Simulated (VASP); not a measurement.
# NiTe2 under strain, part 2 of 5

How does the pressure of NiTe2 answer to a change of volume? The bands are shown for each cell. All runs use r2SCAN. Left out of this account: 1 further run (fields: a reference on another mesh). The start is a cell from a database of measured crystal structures.

VASP 6.6.1; r2SCAN, spin-polarised from a ferromagnetic start (one magnetic atom a cell); plane waves and PAW (Ni, Te).

Still holding for the runs below: The k-mesh is coarse for a metal. Spin-orbit coupling is off here; with elements this heavy it splits and shifts levels by tenths of an eV or more.

So far, pressure (GPa): step 2 (bands, cell as listed) -0.834.

The database entry behind the starting cell is an old determination (1938), so it need not match the best structure at ambient conditions.

**3. Bands, volume times 1.04**

The cell is expanded evenly, with fractional positions held.

The input, INCAR:

```
SYSTEM = NiTe2
PREC = Accurate
ENCUT = 400
EDIFF = 1E-06
NELM = 100
ISMEAR = -1
SIGMA = 0.05
LREAL = .FALSE.
ALGO = Normal
METAGGA = R2SCAN
LASPH = .TRUE.
NBANDS = 26
ISPIN = 2
MAGMOM = 1 0 0
LMAXMIX = 4
LORBIT = 11
LWAVE = .FALSE.
LCHARG = .FALSE.
KPAR = 4
```

The input, POSCAR:

```
NiTe2
1.0
    3.9199137334      0.0000000000      0.0000000000
   -1.9599568667      3.3947448737      0.0000000000
    0.0000000000      0.0000000000      5.3778501155
Ni Te
1 2
Direct
    0.0000000000      0.0000000000      0.0000000000
    0.3333333333      0.6666666667      0.2500000000
    0.6666666667      0.3333333333      0.7500000000
```

The input, KPOINTS:

```
Automatic mesh
0
Gamma
9 9 6
0 0 0
```

The input, KPOINTS_OPT:

```
Line mode
16
Line-mode
Reciprocal
  0.00000000   0.00000000   0.00000000 GAMMA
  0.50000000   0.00000000   0.00000000 M

  0.50000000   0.00000000   0.00000000 M
  0.33333333   0.33333333   0.00000000 K

  0.33333333   0.33333333   0.00000000 K
  0.00000000   0.00000000   0.00000000 GAMMA

  0.00000000   0.00000000   0.00000000 GAMMA
  0.00000000   0.00000000   0.50000000 A

  0.00000000   0.00000000   0.50000000 A
  0.50000000   0.00000000   0.50000000 L

  0.50000000   0.00000000   0.50000000 L
  0.33333333   0.33333333   0.50000000 H

  0.33333333   0.33333333   0.50000000 H
  0.00000000   0.00000000   0.50000000 A

  0.50000000   0.00000000   0.50000000 L
  0.50000000   0.00000000   0.00000000 M

  0.33333333   0.33333333   0.00000000 K
  0.33333333   0.33333333   0.50000000 H
```

The projector-augmented-wave data sets are Ni and Te (PBE family, release 64).

On the command line:

```bash
> mpirun -np 4 vasp_std
```

The log of the run:

```text
[banner, memory and clock lines left out]
running    4 mpi-ranks, on    1 nodes
 distrk:  each k-point on    1 cores,    4 groups
 distr:  one band on    1 cores,    1 groups

 POSCAR found type information on POSCAR NiTe
 POSCAR found :  2 types and       3 ions
 [... a notice as in an earlier step ...]

 LDA part: xc-table for (None), standard interpolation
 POSCAR, INCAR and KPOINTS ok, starting setup
 FFT: planning ... GRIDC
 FFT: planning ... GRID_SOFT
 FFT: planning ... GRID
 WAVECAR not read
 entering main loop
       N       E                     dE             d eps       ncg     rms          rms(c)
DAV:   1     0.526297882371E+02    0.52630E+02   -0.70662E+03  6488   0.626E+02
DAV:   2    -0.596212658547E+02   -0.11225E+03   -0.10362E+03  7212   0.164E+02
DAV:   3    -0.674192188824E+02   -0.77980E+01   -0.76672E+01  7914   0.484E+01
DAV:   4    -0.675749826802E+02   -0.15576E+00   -0.15562E+00  7870   0.684E+00
DAV:   5    -0.675799495892E+02   -0.49669E-02   -0.49664E-02  8392   0.129E+00    0.138E+01
DAV:   6    -0.693737167212E+02   -0.17938E+01   -0.32383E+01  7752   0.840E+01    0.238E+01
DAV:   7    -0.636783374133E+02    0.56954E+01   -0.57133E+00  8174   0.434E+01    0.693E+00
DAV:   8    -0.635064302357E+02    0.17191E+00   -0.23279E+00  8178   0.224E+01    0.465E+00
DAV:   9    -0.634214755760E+02    0.84955E-01   -0.41557E-01  8492   0.733E+00    0.133E+00
DAV:  10    -0.634257975028E+02   -0.43219E-02   -0.38422E-02  9874   0.180E+00    0.605E-01
DAV:  11    -0.634271524106E+02   -0.13549E-02   -0.37488E-03  8754   0.361E-01    0.347E-01
DAV:  12    -0.634270144790E+02    0.13793E-03   -0.26269E-04  8014   0.144E-01    0.190E-01
DAV:  13    -0.634268319336E+02    0.18255E-03   -0.19741E-04  8158   0.195E-01    0.885E-02
DAV:  14    -0.634268072533E+02    0.24680E-04   -0.16189E-04  8900   0.150E-01    0.272E-02
DAV:  15    -0.634268305493E+02   -0.23296E-04   -0.68666E-05  9678   0.681E-02    0.256E-02
DAV:  16    -0.634268473530E+02   -0.16804E-04   -0.52442E-05  8066   0.702E-02    0.222E-02
DAV:  17    -0.634268728909E+02   -0.25538E-04   -0.45599E-04  7096   0.214E-01    0.150E-02
DAV:  18    -0.634268934740E+02   -0.20583E-04   -0.23535E-04  9952   0.136E-01    0.107E-02
DAV:  19    -0.634269058374E+02   -0.12363E-04   -0.42057E-05  9700   0.485E-02    0.107E-02
DAV:  20    -0.634269096664E+02   -0.38290E-05   -0.17594E-05  5880   0.410E-02    0.836E-03
DAV:  21    -0.634268978935E+02    0.11773E-04   -0.67345E-04  7206   0.257E-01    0.157E-02
DAV:  22    -0.634269169540E+02   -0.19061E-04   -0.11833E-04  7420   0.115E-01    0.741E-03
DAV:  23    -0.634269169365E+02    0.17535E-07   -0.53555E-05  6864   0.756E-02    0.303E-03
DAV:  24    -0.634269183407E+02   -0.14042E-05   -0.35835E-06  6820   0.161E-02    0.110E-03
DAV:  25    -0.634269182216E+02    0.11904E-06   -0.45913E-06  3682   0.214E-02
   1 F= -.63426918E+02 E0= -.63419447E+02  d E =-.149420E-01  mag=    -0.0004
 Start KPOINTS_OPT (optional k-point list driver)
k-point batch [1-62\144]
       N       E                     dE             ncg
DAV:   1     0.117343148258E+05   -0.10179E+05     6488
DAV:   2     0.469290869769E+04   -0.70414E+04     7118
DAV:   3     0.418221398674E+04   -0.51069E+03     8050
DAV:   4     0.417171449008E+04   -0.10499E+02     7710
DAV:   5     0.417136360503E+04   -0.35089E+00     8374
DAV:   6     0.417134623898E+04   -0.17366E-01     8556
DAV:   7     0.417134566715E+04   -0.57183E-03     8934
DAV:   8     0.417134565647E+04   -0.10676E-04     6106
DAV:   9     0.417134565615E+04   -0.32230E-06     5300
[...]
k-point batch [125-144\144]
       N       E                     dE             ncg
DAV:   1     0.281741139284E+05   -0.98369E+04     2080
DAV:   2     0.259309682639E+05   -0.22431E+04     2408
DAV:   3     0.257800395521E+05   -0.15093E+03     2538
DAV:   4     0.257769727708E+05   -0.30668E+01     2620
DAV:   5     0.257768674801E+05   -0.10529E+00     2752
DAV:   6     0.257768621501E+05   -0.53300E-02     2884
DAV:   7     0.257768620089E+05   -0.14119E-03     2884
DAV:   8     0.257768620044E+05   -0.45066E-05     2214
DAV:   9     0.257768620044E+05   -0.78147E-07     2012
```

The job ended after 11 min (4 MPI ranks of AMD EPYC 7R43, shared host; peak memory 1.3 GiB).

From OUTCAR (step 3):

```text
  LATTYP: Found a hexagonal cell.
 ALAT       =     3.9199137334
 C/A-ratio  =     1.3719307315

The static configuration has the point symmetry D_3d.

 Found     62 irreducible k-points:

   ENCUT  =  400.0 eV  29.40 Ry    5.42 a.u.   6.39  6.39  8.77*2*pi/ulx,y,z

   NELECT =      22.0000    total number of electrons

 E-fermi :   7.3803

 spin component 1
 k-point     1 :       0.0000    0.0000    0.0000
  band No.  band energies     occupation
    ...
      4       3.8074      1.00000
      5       3.8074      1.00000
      6       5.1529      1.00000
      7       5.1529      1.00000
      8       5.5566      1.00000
      9       7.5494      0.03288
     10       7.5494      0.03288
     11       8.2114      0.00000
     12       8.2114      0.00000
     13       9.5612      0.00000
    ...

 k-point     2 :       0.1111    0.0000    0.0000
  band No.  band energies     occupation
    ...
      6       5.0683      1.00000
      7       5.1000      1.00000
      8       5.4943      1.00000
      9       6.5145      1.00000
     10       6.9700      0.99973
     11       7.9275      0.00002
     12       8.6524      0.00000
     13       9.4385      0.00000
     14      12.2169      0.00000
     15      13.2420      0.00000
    ...

 k-point     3 :       0.2222    0.0000    0.0000
  band No.  band energies     occupation
    ...
      7       4.9598      1.00000
      8       5.2805      1.00000
      9       5.7346      1.00000
     10       6.2107      1.00000
     11       6.9988      0.99951
     12       8.9262      0.00000
     13       9.0385      0.00000
     14      11.8731      0.00000
     15      14.1774      0.00000
     16      14.4994      0.00000
    ...

 k-point     4 :       0.3333    0.0000    0.0000
  band No.  band energies     occupation
    ...
      7       4.7658      1.00000
      8       5.0547      1.00000
      9       5.5359      1.00000
     10       5.6193      1.00000
     11       6.0757      1.00000
     12       8.0856      0.00000
     13       9.1968      0.00000
     14      11.2414      0.00000
     15      13.8777      0.00000
     16      13.9874      0.00000
    ...

  Total       -1.6648925     -1.6648925     -1.5481145      0.0000000      0.0000000      0.0000000
  in kB      -37.2738646    -37.2738646    -34.6594210      0.0000000      0.0000000      0.0000000
  external PRESSURE =     -36.4023834 kB  Pullay stress =       0.0000000 kB

  energy-cutoff  :      400.00
  volume of cell :       71.56
      direct lattice vectors                 reciprocal lattice vectors
     3.919913733  0.000000000  0.000000000     0.255107655  0.147286473  0.000000000
    -1.959956867  3.394744874  0.000000000     0.000000000  0.294572946  0.000000000
     0.000000000  0.000000000  5.377850116     0.000000000  0.000000000  0.185947912

 POSITION                                       TOTAL-FORCE (eV/Angst)
 -----------------------------------------------------------------------------------
      0.00000      0.00000      0.00000         0.000000      0.000000      0.000000
     -0.00000      2.26316      1.34446         0.000000      0.000000     -0.505856
      1.95996      1.13158      4.03339        -0.000000     -0.000000      0.505856
 -----------------------------------------------------------------------------------
    total drift:                               -0.000000     -0.000000     -0.000000

  FREE ENERGIE OF THE ION-ELECTRON SYSTEM (eV)
  ---------------------------------------------------
  free  energy   TOTEN  =       -63.4269182216 eV

  energy  without entropy=      -63.4119762062  energy(sigma->0) =      -63.41944721

 total charge
# of ion       s       p       d       tot
------------------------------------------
    1        0.423   0.469   8.359   9.251
    2        1.406   1.888   0.053   3.347
    3        1.406   1.888   0.053   3.347
--------------------------------------------------
tot          3.234   4.245   8.465  15.945

 magnetization (x)
# of ion       s       p       d       tot
------------------------------------------
    1        0.000   0.000  -0.001  -0.001
    2       -0.000   0.000  -0.000   0.000
    3       -0.000   0.000  -0.000   0.000
--------------------------------------------------
tot         -0.000   0.000  -0.001  -0.001

[... 3 parts as in an earlier step ...]

[... 11 further parts left out ...]
```

Numbers from this step:

```yaml
scf_cycles: 25
free_energy_toten: -63.4269 eV
energy_at_zero_smearing: -63.4194 eV
fermi_energy: 7.380 eV
pressure: -3.640 GPa
```

Both spin channels agree. Electronic bands along the path, in eV, zero at the Fermi level; # counts the bands kept:

| point | #6 | #7 | #8 | #9 | #10 | #11 | #12 | #13 |
| --- | --- | --- | --- | --- | --- | --- | --- | --- |
| Γ | -1.82 | 0.17 | 0.17 | 0.83 | 0.83 | 2.18 | 4.08 | 5.72 |
| M | -2.93 | -2.12 | -2.06 | -1.83 | -0.01 | 1.86 | 3.55 | 6.14 |
| K | -2.18 | -2.10 | -1.57 | -1.57 | -0.38 | -0.38 | 3.37 | 7.67 |
| Γ | -1.82 | 0.17 | 0.17 | 0.83 | 0.83 | 2.18 | 4.08 | 5.72 |
| A | -1.81 | -0.93 | -0.39 | -0.39 | 1.53 | 1.53 | 5.05 | 5.67 |
| L | -2.10 | -2.09 | -2.04 | -0.48 | 0.38 | 1.05 | 4.53 | 5.35 |
| H | -2.46 | -2.13 | -1.88 | -1.88 | 1.98 | 1.98 | 7.09 | 7.09 |
| A | -1.81 | -0.93 | -0.39 | -0.39 | 1.53 | 1.53 | 5.05 | 5.67 |
| jump to L | -2.10 | -2.09 | -2.04 | -0.48 | 0.38 | 1.05 | 4.53 | 5.35 |
| M | -2.93 | -2.12 | -2.06 | -1.83 | -0.01 | 1.86 | 3.55 | 6.14 |
| jump to K | -2.18 | -2.10 | -1.57 | -1.57 | -0.38 | -0.38 | 3.37 | 7.67 |
| H | -2.46 | -2.13 | -1.88 | -1.88 | 1.98 | 1.98 | 7.09 | 7.09 |

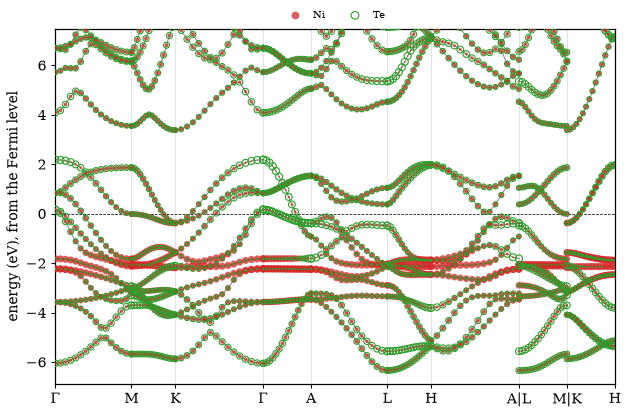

Electronic bands along the path; dots are coloured as in the legend, and their area grows with the weight.

Force by atom:

| atom | x (eV/Å) | y (eV/Å) | z (eV/Å) | size |
| --- | --- | --- | --- | --- |
| Ni1 | 0.000 | 0.000 | 0.000 | 0.000 |
| Te2 | 0.000 | 0.000 | -0.506 | 0.506 |
| Te3 | 0.000 | 0.000 | 0.506 | 0.506 |

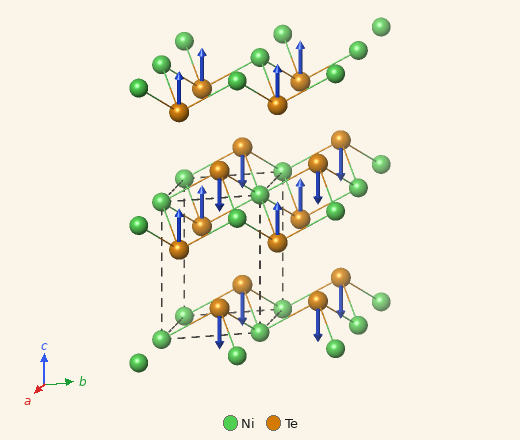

Force as arrows, the longest 0.506 eV/Å. Bonds to atoms that aren't drawn are left out. 2×2×2 cells are drawn. Some periodic images of atoms are drawn too.

 The pressure is -3.64 GPa.

(Part 2 of 5 ends here.)

[Lines on the potential files, build, host, timing and source positions are cut from VASP's logs without a mark.]

[Logs are printed without paths, hosts, clocks, repeated set-up lines and the standing remarks that a program may print on its own settings, such as how far it seeks lower states.]

[Hosts, paths, dates, database ids (printed as entryN), source tags and the programs' standing remarks are cut or masked in the printed files.]

[A measured line is paired with the nearest computed mode of its activity, which favours agreement.]

[In band tables of VASP the shares of atoms and orbitals are scaled to a sum of 1 inside the atoms' spheres.]
